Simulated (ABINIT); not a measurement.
# LiBr (Fm-3m): G0W0 with ABINIT, start to end, part 2 of 3

How does a plane-wave GW calculation on LiBr (Fm-3m) run from the first input to the gap?

ABINIT 10.8.3; PBE and many-body steps on it, plane waves. Known limits of the many-body steps: not at the basis limit; no spin-orbit coupling; coarse k mesh.

So far. Step 2 (Ground state): The gap is direct, at Γ.

### Step 3. Bands along the symmetry lines

Level of this step: DFT, PBE, plane waves, norm-conserving pseudopotentials (ABINIT).

The cheap functional maps the bands first; the places of the edges decide which points the dearer methods must see.

The input, run.abi:

```
acell 3*1.0 Angstrom
rprim 
  0.000000000000 2.750650000000 2.750650000000
  2.750650000000 0.000000000000 2.750650000000
  2.750650000000 2.750650000000 0.000000000000
ntypat 2
znucl 3 35
natom 2
typat 1 2
xred 
  0.000000000000 0.000000000000 0.000000000000
  0.500000000000 0.500000000000 0.500000000000
pp_dirpath "pseudos"
pseudos "Li.upf, Br.upf"
ecut 33
iscf -2
irdden 1
kptopt 0
nkpt 50
kpt 
  0.00000000 0.00000000 0.00000000
  0.06250000 0.00000000 0.06250000
  0.12500000 0.00000000 0.12500000
  0.18750000 0.00000000 0.18750000
  0.25000000 0.00000000 0.25000000
  0.31250000 0.00000000 0.31250000
  0.37500000 0.00000000 0.37500000
  0.43750000 0.00000000 0.43750000
  0.50000000 0.00000000 0.50000000
  0.51562500 0.03125000 0.51562500
  0.53125000 0.06250000 0.53125000
  0.54687500 0.09375000 0.54687500
  0.56250000 0.12500000 0.56250000
  0.57812500 0.15625000 0.57812500
  0.59375000 0.18750000 0.59375000
  0.60937500 0.21875000 0.60937500
  0.62500000 0.25000000 0.62500000
  0.37500000 0.37500000 0.75000000
  0.32812500 0.32812500 0.65625000
  0.28125000 0.28125000 0.56250000
  0.23437500 0.23437500 0.46875000
  0.18750000 0.18750000 0.37500000
  0.14062500 0.14062500 0.28125000
  0.09375000 0.09375000 0.18750000
  0.04687500 0.04687500 0.09375000
  0.00000000 0.00000000 0.00000000
  0.06250000 0.06250000 0.06250000
  0.12500000 0.12500000 0.12500000
  0.18750000 0.18750000 0.18750000
  0.25000000 0.25000000 0.25000000
  0.31250000 0.31250000 0.31250000
  0.37500000 0.37500000 0.37500000
  0.43750000 0.43750000 0.43750000
  0.50000000 0.50000000 0.50000000
  0.50000000 0.46875000 0.53125000
  0.50000000 0.43750000 0.56250000
  0.50000000 0.40625000 0.59375000
  0.50000000 0.37500000 0.62500000
  0.50000000 0.34375000 0.65625000
  0.50000000 0.31250000 0.68750000
  0.50000000 0.28125000 0.71875000
  0.50000000 0.25000000 0.75000000
  0.50000000 0.21875000 0.71875000
  0.50000000 0.18750000 0.68750000
  0.50000000 0.15625000 0.65625000
  0.50000000 0.12500000 0.62500000
  0.50000000 0.09375000 0.59375000
  0.50000000 0.06250000 0.56250000
  0.50000000 0.03125000 0.53125000
  0.50000000 0.00000000 0.50000000
istwfk *1
nband 12
nbdbuf 2
tolwfr 1e-08
nstep 40
prtwf 0
prtvol 0
indata_prefix "in"
outdata_prefix "out"
tmpdata_prefix "tmp"
```

Run with:

```sh
$ OMP_NUM_THREADS=1 mpirun -n 4 abinit run.abi > log
```

Numbers of over 12 decimals in the logs are rounded to 6 here.

Output:

```text
.Version 10.8.3 of ABINIT. v10.8.2 released Aug 2026.

 Symmetries : space group Fm -3 m (#225); Bravais cF (face-center cubic)
[... echo of the input left out ...]
== DATASET  1 ==================================================================
-   mpi_nproc: 4, omp_nthreads: 1 (-1 if OMP is not activated)

--- !DatasetInfo
iteration_state: {dtset: 1, }
dimensions: {natom: 2, nkpt: 50, mband: 12, nsppol: 1, nspinor: 1, nspden: 1, mpw: 2637, }
cutoff_energies: {ecut:  33.0, pawecutdg:  -1.0, }
electrons: {nelect:   1.00000000E+01, charge:   0.00000000E+00, occopt:   1.00000000E+00, tsmear:   1.00000000E-02, }

 Real(R)+Recip(G) space primitive vectors, cartesian coordinates (Bohr,Bohr^-1):
 R(1)=  0.0000000  5.1979752  5.1979752  G(1)= -0.0961913  0.0961913  0.0961913
 R(2)=  5.1979752  0.0000000  5.1979752  G(2)=  0.0961913 -0.0961913  0.0961913
 R(3)=  5.1979752  5.1979752  0.0000000  G(3)=  0.0961913  0.0961913 -0.0961913
 Unit cell volume ucvol=  2.8088762E+02 bohr^3
 Angles (23,13,12)=  6.00000000E+01  6.00000000E+01  6.00000000E+01 degrees

 getcut: wavevector=  0.0000  0.0000  0.0000  ngfft=  40  40  40
         ecut(hartree)=     33.000   => boxcut(ratio)=   2.10421

--- Pseudopotential description ------------------------------------------------
- Li Generated using ONCVPSP code by D. R. Hamann
-  3.00000   3.00000  171031                  znucl, zion, pspdat
12 -101130 1 -1 1944                          pspcod,pspxc,lmax,lloc,mmax
     nproj     2     2     0
  pspatm : epsatm=    2.74360059
         --- l  ekb(1:nproj) -->
             0   -4.951544   -1.544797
             1   -2.250661   -0.474685
 pspatm: atomic psp has been read  and splines computed

- Br Generated using ONCVPSP code by D. R. Hamann
- 35.00000   7.00000  171031                  znucl, zion, pspdat
12 -101130 2 -1 1098                          pspcod,pspxc,lmax,lloc,mmax
     nproj     2     2     2
  pspatm : epsatm=   11.64859065
         --- l  ekb(1:nproj) -->
             0    8.455549    0.878460
[...]
pspatm: atomic psp has been read  and splines computed

--------------------------------------------------------------------------------

================================================================================
 prteigrs : about to open file out_EIG
 Non-SCF case, kpt    1 (  0.00000  0.00000  0.00000), residuals and eigenvalues=
  2.47E-09  5.81E-09  1.33E-09  1.89E-09  5.30E-09  8.12E-09  2.68E-09  4.27E-09
  7.24E-09  7.81E-09  5.92E-08  1.03E-07
 -1.6073E+00 -4.7083E-01  2.2829E-02  2.2829E-02  2.2829E-02  2.0430E-01
  4.0939E-01  4.0939E-01  4.0939E-01  4.7298E-01  4.7298E-01  4.7298E-01
 Non-SCF case, kpt    2 (  0.06250  0.00000  0.06250), residuals and eigenvalues=
  7.03E-09  1.48E-09  3.19E-09  1.94E-09  3.64E-09  4.61E-09  6.64E-09  8.99E-10
  3.12E-09  3.66E-09  1.95E-09  3.57E-06
 -1.6072E+00 -4.7003E-01  1.7366E-02  2.0952E-02  2.0952E-02  2.1225E-01
[...]
Non-SCF case, kpt    3 (  0.12500  0.00000  0.12500), residuals and eigenvalues=
  4.49E-09  8.29E-09  9.25E-10  1.15E-09  1.68E-09  7.44E-09  2.08E-09  5.65E-09
  7.92E-09  9.27E-09  8.72E-09  9.05E-05
[...]
Non-SCF case, kpt   49 (  0.50000  0.03125  0.53125), residuals and eigenvalues=
[...]
Non-SCF case, kpt   50 (  0.50000  0.00000  0.50000), residuals and eigenvalues=
[...]
-1.6072E+00 -4.4658E-01 -8.2814E-02 -1.8860E-02 -1.8860E-02  2.5238E-01
  2.8458E-01  4.4981E-01  4.7990E-01  4.7990E-01  6.0339E-01  6.6821E-01

--- !ResultsGS
iteration_state: {dtset: 1, }
comment   : Summary of ground state results
lattice_vectors:
- [  0.0000000,   5.1979752,   5.1979752, ]
- [  5.1979752,   0.0000000,   5.1979752, ]
- [  5.1979752,   5.1979752,   0.0000000, ]
lattice_lengths: [   7.35105,    7.35105,    7.35105, ]
lattice_angles: [ 60.000,  60.000,  60.000, ] # degrees, (23, 13, 12)
lattice_volume:   2.8088762E+02
convergence: {deltae:  0.000E+00, res2:  0.000E+00, residm:  9.943E-09, diffor:  0.000E+00, }
etotal    :  -2.30510544E+01
entropy   :   0.00000000E+00
fermie    :   2.28292420E-02
cartesian_stress_tensor: null
pressure_GPa: null
xred      :
- [  0.0000E+00,   0.0000E+00,   0.0000E+00, Li]
- [  5.0000E-01,   5.0000E-01,   5.0000E-01, Br]
cartesian_forces: null
force_length_stats: {min: null, max: null, mean: null, }

 Integrated electronic density in atomic spheres:
 ------------------------------------------------
 Atom  Sphere_radius  Integrated_density
[...]
================================================================================

 ----iterations are completed or convergence reached----

 Mean square residual over all n,k,spin=   43.051E-10; max=  99.430E-10
 reduced coordinates (array xred) for    2 atoms
       0.000000000000      0.000000000000      0.000000000000
       0.500000000000      0.500000000000      0.500000000000

 cartesian coordinates (angstrom) at end:
[...]
length scales=  1.889726125908  1.889726125908  1.889726125908 bohr
              =  1.000000000000  1.000000000000  1.000000000000 angstroms
 prteigrs : about to open file out_EIG
 Eigenvalues (hartree) for nkpt=  50  k points:
 kpt#   1, nband= 12, wtk=  1.00000, kpt=  0.0000  0.0000  0.0000 (reduced coord)
[...]
kpt#   2, nband= 12, wtk=  1.00000, kpt=  0.0625  0.0000  0.0625 (reduced coord)
[...]
kpt#   3, nband= 12, wtk=  1.00000, kpt=  0.1250  0.0000  0.1250 (reduced coord)
[...]
kpt#  49, nband= 12, wtk=  1.00000, kpt=  0.5000  0.0313  0.5313 (reduced coord)
  -1.60719   -0.44659   -0.08235   -0.01972   -0.01886    0.25358    0.28634    0.44828
   0.47317    0.48074    0.60956    0.66665
 kpt#  50, nband= 12, wtk=  1.00000, kpt=  0.5000  0.0000  0.5000 (reduced coord)
  -1.60719   -0.44658   -0.08281   -0.01886   -0.01886    0.25238    0.28458    0.44981
   0.47990    0.47990    0.60339    0.66821

== END DATASET(S) ==============================================================
================================================================================

 -outvars: echo values of variables after computation  --------
            nband          12
             nkpt          50
          spgroup         225
 [... the other variables as echoed above ...]

 Calculation completed.
```

It took 6.5 s on 4 MPI ranks of Arm Neoverse V1, shared host; peak memory 0.26 GiB; 26 s of CPU time.

This step gave:

```yaml
gap: 4.933 eV
k_of_the_valence_top: 0.0938, 0.0938, 0.1875
k_of_the_conduction_bottom: 0, 0, 0
least_direct_gap: 4.938 eV
```

The gap is 4.933 eV, −0.005 eV from the run before at this level.

The electronic bands at the labelled points (eV, zero at the top of the highest filled band; v1 is the highest filled band, c1 the lowest empty one):

| point | v4 | v3 | v2 | v1 | c1 | c2 | c3 | c4 |
| --- | --- | --- | --- | --- | --- | --- | --- | --- |
| Γ | -13.44 | 0.00 | 0.00 | 0.00 | 4.93 | 10.51 | 10.51 | 10.51 |
| X | -12.78 | -2.88 | -1.14 | -1.14 | 6.24 | 7.12 | 11.61 | 12.43 |
| U | -12.80 | -2.49 | -1.85 | -0.86 | 6.64 | 8.73 | 10.30 | 10.57 |
| jump to K | -12.80 | -2.49 | -1.85 | -0.86 | 6.64 | 8.73 | 10.30 | 10.57 |
| Γ | -13.44 | 0.00 | 0.00 | 0.00 | 4.93 | 10.51 | 10.51 | 10.51 |
| L | -12.97 | -2.88 | -0.27 | -0.27 | 5.62 | 8.11 | 8.11 | 11.75 |
| W | -12.78 | -2.14 | -2.14 | -1.14 | 8.01 | 8.57 | 9.45 | 9.45 |
| X | -12.78 | -2.88 | -1.14 | -1.14 | 6.24 | 7.12 | 11.61 | 12.43 |

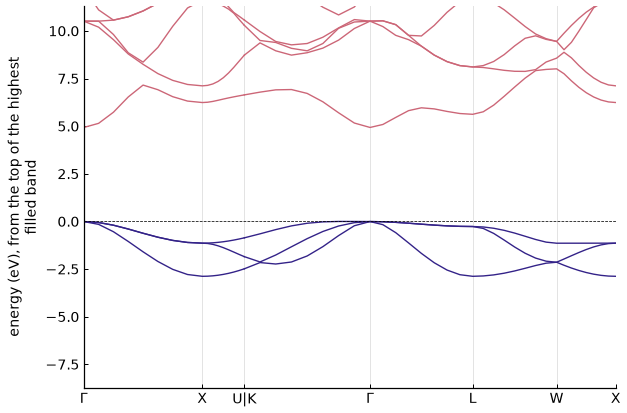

Electronic bands along the path; lines of filled and empty bands in two colours.

### Step 4. Empty states on the mesh, 4×4×4 mesh, 233 bands

The sums over transitions need many empty states on a uniform mesh; this step solves for them.

The input, run.abi:

```
acell 3*1.0 Angstrom
rprim 
  0.000000000000 2.750650000000 2.750650000000
  2.750650000000 0.000000000000 2.750650000000
  2.750650000000 2.750650000000 0.000000000000
ntypat 2
znucl 3 35
natom 2
typat 1 2
xred 
  0.000000000000 0.000000000000 0.000000000000
  0.500000000000 0.500000000000 0.500000000000
pp_dirpath "pseudos"
pseudos "Li.upf, Br.upf"
ecut 33
ngkpt 4 4 4
nshiftk 1
shiftk 0 0 0
kptopt 1
chksymbreak 0
irdden 1
istwfk *1
nband 233
prtvol 0
optdriver 6
gwr_task "HDIAGO"
paral_kgb 0
occopt 1
indata_prefix "in"
outdata_prefix "out"
tmpdata_prefix "tmp"
```

Output:

```text
[banner, memory and clock lines left out]
.Version 10.8.3 of ABINIT. v10.8.2 released Aug 2026.

 Symmetries : space group Fm -3 m (#225); Bravais cF (face-center cubic)
[... echo of the input left out ...]
== DATASET  1 ==================================================================
-   mpi_nproc: 4, omp_nthreads: 1 (-1 if OMP is not activated)

--- !DatasetInfo
iteration_state: {dtset: 1, }
dimensions: {natom: 2, nkpt: 8, mband: 233, nsppol: 1, nspinor: 1, nspden: 1, mpw: 2637, }
cutoff_energies: {ecut:  33.0, pawecutdg:  -1.0, }
electrons: {nelect:   1.00000000E+01, charge:   0.00000000E+00, occopt:   1.00000000E+00, tsmear:   1.00000000E-02, }

.Using double precision arithmetic; gwpc =  8

- Reading GS density from: in_DEN

--- Pseudopotential description ------------------------------------------------
- Li Generated using ONCVPSP code by D. R. Hamann
-  3.00000   3.00000  171031                  znucl, zion, pspdat
12 -101130 1 -1 1944                          pspcod,pspxc,lmax,lloc,mmax
     nproj     2     2     0
  pspatm : epsatm=    2.74360059
         --- l  ekb(1:nproj) -->
             0   -4.951544   -1.544797
             1   -2.250661   -0.474685
 pspatm: atomic psp has been read  and splines computed

- Br Generated using ONCVPSP code by D. R. Hamann
- 35.00000   7.00000  171031                  znucl, zion, pspdat
12 -101130 2 -1 1098                          pspcod,pspxc,lmax,lloc,mmax
     nproj     2     2     2
  pspatm : epsatm=   11.64859065
         --- l  ekb(1:nproj) -->
             0    8.455549    0.878460
             1    5.292495    0.880691
             2    2.589748    0.385882
 pspatm: atomic psp has been read  and splines computed

   1.43921912E+02                                ecore*ucvol(ha*bohr**3)

 Total charge density [el/Bohr^3]
)     Maximum=    2.7810E+00  at reduced coord.    0.0000    0.0000    0.0000
)     Minimum=    7.1989E-04  at reduced coord.    0.5000    0.5000    0.5000
   Integrated=    1.0000E+01

 === KS gaps after direct diagonalization ===
 Direct band gap semiconductor
 Fundamental gap:     4.938 (eV)
   VBM:     0.621 (eV) at k: [ 0.0000E+00,  0.0000E+00,  0.0000E+00]
   CBM:     5.559 (eV) at k: [ 0.0000E+00,  0.0000E+00,  0.0000E+00]
 Direct gap:         4.938 (eV) at k: [ 0.0000E+00,  0.0000E+00,  0.0000E+00]

== END DATASET(S) ==============================================================

 -outvars: echo values of variables after computation  --------
           etotal      0.0000000000E+00
            nband         233
             nkpt           8
          spgroup         225
 [... the other variables as echoed above ...]

 Calculation completed.
```

It took 32 s on 4 MPI ranks; peak memory 1.6 GiB.

This step gave:

| Item | Value |
| --- | --- |
| gap | 4.938 eV |
| k of the valence top | 0, 0, 0 |
| k of the conduction bottom | 0, 0, 0 |
| least direct gap | 4.938 eV |
| k points computed | 8 |
| lowest point of the top converged band, above the valence top | 167.2922 eV |

On this mesh the gap is 4.938 eV.

### Step 5. Screening, 4×4×4 mesh, 225 bands, screening to 228.6 eV

The RPA dielectric matrix is built and inverted for each q.

This step: RPA screening on PBE, plane waves, norm-conserving pseudopotentials.

Changes to run.abi since step 4:

```diff
@@ -20,10 +20,11 @@
 chksymbreak 0
-irdden 1
 istwfk *1
-nband 233
-prtvol 0
-optdriver 6
-gwr_task "HDIAGO"
-paral_kgb 0
 occopt 1
+irdwfk 1
+optdriver 3
+nband 225
+ecuteps 8.4
+inclvkb 2
+awtr 1
+symchi 1
 indata_prefix "in"
```

Output:

```text
.Version 10.8.3 of ABINIT. v10.8.2 released Aug 2026.

 Symmetries : space group Fm -3 m (#225); Bravais cF (face-center cubic)
[... echo of the input left out ...]
== DATASET  1 ==================================================================
-   mpi_nproc: 4, omp_nthreads: 1 (-1 if OMP is not activated)

--- !DatasetInfo
iteration_state: {dtset: 1, }
dimensions: {natom: 2, nkpt: 8, mband: 225, nsppol: 1, nspinor: 1, nspden: 1, mpw: 2637, }
cutoff_energies: {ecut:  33.0, pawecutdg:  -1.0, }
electrons: {nelect:   1.00000000E+01, charge:   0.00000000E+00, occopt:   1.00000000E+00, tsmear:   1.00000000E-02, }

 SCREENING: Calculation of the susceptibility and dielectric matrices

 Based on a program developped by R.W. Godby, V. Olevano, G. Onida, and L. Reining.
 Incorporated in ABINIT by V. Olevano, G.-M. Rignanese, and M. Torrent.
.Using double precision arithmetic ; gwpc =  8

[... cell and pseudopotentials left out ...]
--------------------------------------------------------------------------------

 ==== K-mesh for the wavefunctions ====
 Number of points in the irreducible wedge :     8
[... list of points left out ...]
 Together with 48 symmetry operations and time-reversal symmetry
 yields    64 points in the full Brillouin Zone.

 ==== Q-mesh for the screening function ====
 Number of points in the irreducible wedge :     8
[... list of points left out ...]
 Together with 48 symmetry operations and time-reversal symmetry
 yields    64 points in the full Brillouin Zone.

 setmesh: FFT mesh size selected  =    30x   30x   30
          total number of points  =        27000

 vcoul_init : cutoff-mode = AUXILIARY_FUNCTION
 q-points for optical limit:   1
     1)      0.000010    0.000020    0.000030

- screening: taking advantage of time-reversal symmetry
- Maximum band index for partially occupied states nbvw = 5
- Remaining bands to be divided among processors   nbcw = 220
- Number of bands treated by each node ~55

 Number of electrons calculated from density =   10.0000; Expected =   10.0000
 average of density, n =  0.035601
 r_s =    1.8857
 omega_plasma =   18.2008 [eV]

 calculating chi0 at frequencies [eV] :
  1    0.000000E+00    0.000000E+00
  2    0.000000E+00    1.820075E+01

--------------------------------------------------------------------------------
  q-point number  1        q = ( 0.000000, 0.000000, 0.000000) [r.l.u.]
--------------------------------------------------------------------------------
[... chi0 elements left out ...]
 For q-point:  0.000010 0.000020 0.000030
  dielectric constant =   3.3401
  dielectric constant without local fields =   3.9519

  Average fulfillment of the sum rule on Im[epsilon] for q-point    1 :     95.78  [%]
[... wings left out ...]
  q-point number  2        q = ( 0.250000, 0.000000, 0.000000) [r.l.u.]
--------------------------------------------------------------------------------
[... chi0 elements left out ...]
  Average fulfillment of the sum rule on Im[epsilon] for q-point    2 :     99.83  [%]

 [... 6 further q-points ...]
```

It took 37 s on 4 MPI ranks; peak memory 1.2 GiB; 2.5 min of CPU time.

Numbers from this step:

```
ε∞ with local fields, on this mesh, along the program's q direction : 3.340
the same without local fields                                       : 3.952
plasma frequency                                                    : 18.20 eV
plane waves in the screening matrix                                 : 331
```

Local fields lower ε∞ by 15 %. On a Γ-centred mesh this coarse the value itself is usually too large, while a short band sum pulls it down.

[end of part 2 of 3]

[Paths, hosts, dates, memory and timing lines, banners, echoed tables and standing remarks are left out of the program output.]

[Logs are printed without paths, hosts, clocks, repeated set-up lines and the standing remarks that a program may print on its own settings, such as how far it seeks lower states.]

[Runs of the session that timed out or met a known fault of the program may be left out.]

[Hosts, paths, dates, database ids (printed as entryN), source tags and the programs' standing remarks are cut or masked in the printed files.]

[G0W0 gaps are taken among the corrected bands and points alone; a level outside them can change the order at an edge.]

[Where the unnamed code stands beside ABINIT at settings called matched, ABINIT's density can come from a denser mesh and the files from another edition; pairs whose starting gaps differed by over 0.03 eV were left out, so agreement reads better than it is.]
